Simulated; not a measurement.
# C2H22Si8: inputs that go wrong

Aim: try 2 inputs for C2H22Si8 as typed, read how each ends, and find what has to change.

Method: the settings change from run to run; program: unnamed code, Gaussian basis.

3 further runs of the same task are left out: 3 that didn't finish.

**1. The geometry**

The geometry comes from an earlier relaxation with PBE-D4/def2-SVP; it is a stationary point, not always the lowest conformer.

SMILES `C[SiH2][SiH2][SiH2][SiH2][SiH2][SiH2][SiH2][SiH2]C`, 32 atoms, charge 0, spin multiplicity 1.

Atoms are counted from 1 here; the program's logs count them from 0.

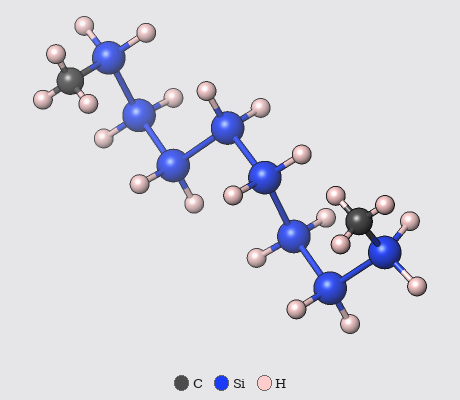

The structure; carbon dark grey, silicon blue, hydrogen pink.

Geometry (Å):

```xyz
32
charge 0, multiplicity 1
C    -5.2058    0.7118    1.6553
Si   -5.6386    0.2888   -0.1409
Si   -4.1690    1.3638   -1.6387
Si   -2.1055    0.2333   -1.6826
Si   -1.1866    0.0296    0.4748
Si    0.8941   -1.0606    0.3571
Si    2.3189    0.0696   -1.1365
Si    4.3509   -1.1051   -1.2962
Si    5.2755   -1.2495    0.8649
C     5.4450    0.4815    1.6195
H    -5.2718    1.8047    1.8266
H    -4.1770    0.3843    1.9036
H    -5.9068    0.2084    2.3509
H    -7.0534    0.7133   -0.4480
H    -5.5535   -1.2000   -0.3671
H    -3.9285    2.7846   -1.1893
H    -4.7489    1.4096   -3.0312
H    -2.2974   -1.1517   -2.2476
H    -1.1146    0.9576   -2.5588
H    -1.0024    1.4020    1.0721
H    -2.1389   -0.7346    1.3614
H     1.5441   -1.1439    1.7159
H     0.6753   -2.4664   -0.1422
H     2.5692    1.4585   -0.6025
H     1.6375    0.2040   -2.4745
H     5.2924   -0.4008   -2.2426
H     4.0673   -2.4788   -1.8491
H     4.3662   -2.1032    1.7123
H     6.6198   -1.9316    0.8066
H     4.4575    0.9807    1.6911
H     5.8784    0.4225    2.6382
H     6.1067    1.1177    0.9976
```

**2. Input 1**

in.yaml

```yaml
crystal:
  periodic: [false, false, false]
  atoms:
    - {symbol: C, position_ang: [-3.644092, 0.427110, 0.993163]}
    - {symbol: Si, position_ang: [-3.947028, 0.173287, -0.098659]}
    - {symbol: Si, position_ang: [-2.918312, 0.818268, -0.983244]}
    - {symbol: Si, position_ang: [-1.263329, 0.139972, -1.177847]}
    - {symbol: Si, position_ang: [-0.830613, 0.017750, 0.284851]}
    - {symbol: Si, position_ang: [0.536432, -0.742422, 0.214247]}
    - {symbol: Si, position_ang: [1.391311, 0.041771, -0.681930]}
    - {symbol: Si, position_ang: [3.045624, -0.663063, -0.907365]}
    - {symbol: Si, position_ang: [3.165275, -0.874617, 0.518938]}
    - {symbol: C, position_ang: [3.811529, 0.337051, 1.133671]}
    - {symbol: H, position_ang: [-3.163071, 1.082798, 1.278630]}
    - {symbol: H, position_ang: [-2.923893, 0.269007, 1.142187]}
    - {symbol: H, position_ang: [-4.134726, 0.145887, 1.410551]}
    - {symbol: H, position_ang: [-4.232015, 0.499326, -0.313622]}
    - {symbol: H, position_ang: [-3.887471, -0.720024, -0.256944]}
    - {symbol: H, position_ang: [-2.357092, 1.670781, -0.713578]}
    - {symbol: H, position_ang: [-3.324223, 0.986729, -2.121811]}
    - {symbol: H, position_ang: [-1.608183, -0.691037, -1.348533]}
    - {symbol: H, position_ang: [-0.780212, 0.670292, -1.535264]}
    - {symbol: H, position_ang: [-0.601436, 0.841194, 0.643252]}
    - {symbol: H, position_ang: [-1.283338, -0.514226, 0.952955]}
    - {symbol: H, position_ang: [1.080847, -0.686336, 1.201133]}
    - {symbol: H, position_ang: [0.405183, -1.726465, -0.099549]}
    - {symbol: H, position_ang: [1.798433, 1.020929, -0.361476]}
    - {symbol: H, position_ang: [0.982486, 0.122423, -1.484686]}
    - {symbol: H, position_ang: [3.704685, -0.280568, -1.569833]}
    - {symbol: H, position_ang: [2.440403, -1.487301, -1.109454]}
    - {symbol: H, position_ang: [3.056327, -1.261911, 1.198623]}
    - {symbol: H, position_ang: [3.971902, -1.158988, 0.564589]}
    - {symbol: H, position_ang: [2.674509, 0.686463, 1.014664]}
    - {symbol: H, position_ang: [3.527057, 0.253516, 1.846770]}
    - {symbol: H, position_ang: [4.274656, 0.782391, 0.698312]}
basis:
  gaussian: {orbitals: aug-cc-pVDZ}
hamiltonian: {xc: {name: wPBEh}}
scf: {omitted_lower_state_checks: [starts]}
output: {forces: true}
```

Command:

```console
$ dft run in.yaml --threads 6 --pin off --events-out ev --progress --plain --max-ram 7833MiB
```

The program printed:

```text
Functional definition: wPBEh
  name "wPBEh"
  cite "Heyd, Scuseria & Ernzerhof, J. Chem. Phys. 118, 8207 (2003) doi:10.1063/1.1564060"
  cite "Krukau, Vydrov, Izmaylov & Scuseria, J. Chem. Phys. 125, 224106 (2006) doi:10.1063/1.2404663"
  cite "Heyd & Scuseria, J. Chem. Phys. 120, 7274 (2004) doi:10.1063/1.1668634"
  cite "Ernzerhof & Perdew, J. Chem. Phys. 109, 3313 (1998) doi:10.1063/1.476928"
  cite "Perdew, Burke & Ernzerhof, Phys. Rev. Lett. 77, 3865 (1996) doi:10.1103/PhysRevLett.77.3865"
  parent pbe
  parameter a = 0.25
  parameter omega = 0.11/bohr
  exchange = wpbe_x - a*pbe_x_sr(omega) + a*exact_x_sr(omega)
  correlation = pbe_c
these checks for a lower state are left out or cut short: starts
4426 factors; integrals over basis functions are off by at most 4.0e-4 eV
368 factors; integrals over basis functions are off by at most 2.0e-7 eV
a decomposition lacks memory, so integrals are fitted
4656 factors; their error is unknown
368 factors; integrals over basis functions are off by at most 2.0e-7 eV
mean field evaluation 1: about -65092.9323 eV, gradient 1.4e2 eV
mean field evaluation 2: about -64958.8732 eV, gradient 2.3e2 eV
mean field evaluation 4: about -65136.0352 eV, gradient 3.5e1 eV
mean field evaluation 8: about -65139.9184 eV, gradient 6.2e-1 eV
mean field evaluation 16: about -65139.8922 eV, gradient 5.4e-1 eV
Error: SIGTERM received: run cancelled behind 22 evaluations of the mean field
```

It took 2.2 min on 6 threads of Intel Xeon at 2.50GHz, shared host.

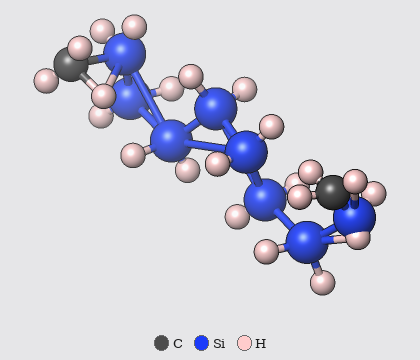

The geometry of this input.

What is wrong: Time ran out. The geometry is squeezed well below its size. The shortest distance is 0.48 Å (Si2–H14), against 1.11 Å in the relaxed molecule. Fix: use the relaxed coordinates.

**3. Input 2**

in.yaml

```yaml
crystal:
  periodic: [false, false, false]
  atoms:
    - {symbol: C, position_ang: [-11.421851, 0.828067, 3.831992]}
    - {symbol: Si, position_ang: [-12.649823, 0.364756, 0.055789]}
    - {symbol: Si, position_ang: [-8.999536, 3.046871, -3.585738]}
    - {symbol: Si, position_ang: [-4.504169, 0.259600, -3.234002]}
    - {symbol: Si, position_ang: [-2.726944, 0.080702, 0.745718]}
    - {symbol: Si, position_ang: [1.712518, -2.545577, 0.517619]}
    - {symbol: Si, position_ang: [5.724229, -0.054684, -2.536428]}
    - {symbol: Si, position_ang: [9.399936, -1.976256, -2.825638]}
    - {symbol: Si, position_ang: [11.487308, -2.638649, 1.499842]}
    - {symbol: C, position_ang: [11.829400, 1.122737, 3.773506]}
    - {symbol: H, position_ang: [-11.745239, 4.272212, 3.887568]}
    - {symbol: H, position_ang: [-9.259289, 0.866344, 4.640440]}
    - {symbol: H, position_ang: [-13.257751, 0.340573, 5.121891]}
    - {symbol: H, position_ang: [-16.519138, 1.855832, -1.461055]}
    - {symbol: H, position_ang: [-12.042813, -2.442359, -0.966394]}
    - {symbol: H, position_ang: [-8.887764, 6.138600, -2.933392]}
    - {symbol: H, position_ang: [-10.400965, 2.919413, -6.485246]}
    - {symbol: H, position_ang: [-5.045266, -2.157143, -5.261518]}
    - {symbol: H, position_ang: [-3.178875, 2.010787, -5.430567]}
    - {symbol: H, position_ang: [-2.424067, 2.949301, 2.246390]}
    - {symbol: H, position_ang: [-4.544593, -1.750207, 3.004042]}
    - {symbol: H, position_ang: [3.379141, -2.453946, 3.320686]}
    - {symbol: H, position_ang: [1.594431, -4.936194, -0.170400]}
    - {symbol: H, position_ang: [5.620760, 3.158352, -1.407680]}
    - {symbol: H, position_ang: [3.301915, -0.124696, -5.695903]}
    - {symbol: H, position_ang: [11.939948, -0.523521, -4.703794]}
    - {symbol: H, position_ang: [9.357442, -5.474555, -4.735036]}
    - {symbol: H, position_ang: [10.157926, -4.512243, 3.467262]}
    - {symbol: H, position_ang: [14.240743, -4.039218, 1.282301]}
    - {symbol: H, position_ang: [9.841700, 1.749174, 3.059997]}
    - {symbol: H, position_ang: [13.142353, 1.213908, 6.214584]}
    - {symbol: H, position_ang: [13.042307, 2.692842, 1.355989]}
basis:
  gaussian: {orbitals: "6-31G*"}
magnetization: {spin_polarized: true, initial_magnetization: 0}
hamiltonian: {xc: {name: r2SCAN}, dispersion: rvv10}
scf: {omitted_lower_state_checks: [starts]}
output: {forces: true}
```

Launched as before.

The program printed:

```text
Functional definition: r2SCAN+rVV10
  name "r2SCAN+rVV10"
  cite "Furness, Kaplan, Ning, Perdew & Sun, J. Phys. Chem. Lett. 11, 8208 (2020) doi:10.1021/acs.jpclett.0c02405"
  cite "Furness, Kaplan, Ning, Perdew & Sun, J. Phys. Chem. Lett. 11, 9248 (2020) doi:10.1021/acs.jpclett.0c03077"
  cite "Vydrov & Van Voorhis, J. Chem. Phys. 133, 244103 (2010) doi:10.1063/1.3521275"
  cite "Sabatini, Gorni & de Gironcoli, Phys. Rev. B 87, 041108(R) (2013) doi:10.1103/PhysRevB.87.041108"
  cite "Ning et al., Phys. Rev. B 106, 075422 (2022) doi:10.1103/PhysRevB.106.075422"
  parent "r2scan"
  parameter k0 = 0.174
  parameter k1 = 0.065
  parameter a1 = 4.9479
  exchange = r2scan_x(k0 = k0, k1 = k1, a1 = a1)
  correlation = r2scan_c + rvv10(11.95, 0.0093)
these checks for a lower state are left out or cut short: starts
2958 factors; their error is unknown
mean field evaluation 1: about -65227.6992 eV, gradient 6.2e1 eV
mean field evaluation 2: about -64519.3810 eV, gradient 1.5e2 eV
mean field evaluation 4: about -64749.4321 eV, gradient 1.5e2 eV
mean field evaluation 8: about -65315.6864 eV, gradient 1.6e1 eV
mean field evaluation 16: about -65322.1193 eV, gradient 7.8e-1 eV
mean field evaluation 32: about -65339.4682 eV, gradient 1.2e-1 eV
Error: SIGTERM received: run cancelled behind 51 evaluations of the mean field
```

Wall time 2 min (6 threads of Intel Xeon at 2.50GHz, shared host).

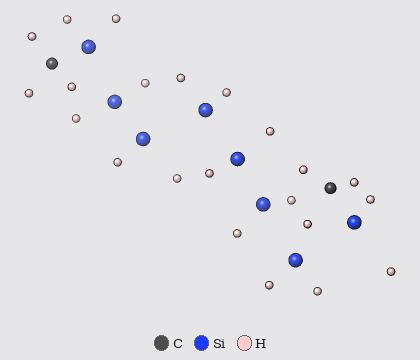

The geometry of this input.

What is wrong: The run hit its time limit. The geometry is stretched to more than twice its size. The shortest distance is 2.20 Å (C10–H30), against 1.11 Å in the relaxed molecule. Its coordinates are also moved off the relaxed structure. Cure: use the relaxed coordinates.

**4. Summary**

```
input              level    ended                                                  cause     time
    1  wPBEh/aug-cc-pVDZ  timeout           the geometry is squeezed well below its size  2.2 min
    2      r2SCAN/6-31G*  timeout  the geometry is stretched to more than twice its size    2 min
```

**Reading.** 2 timeout.
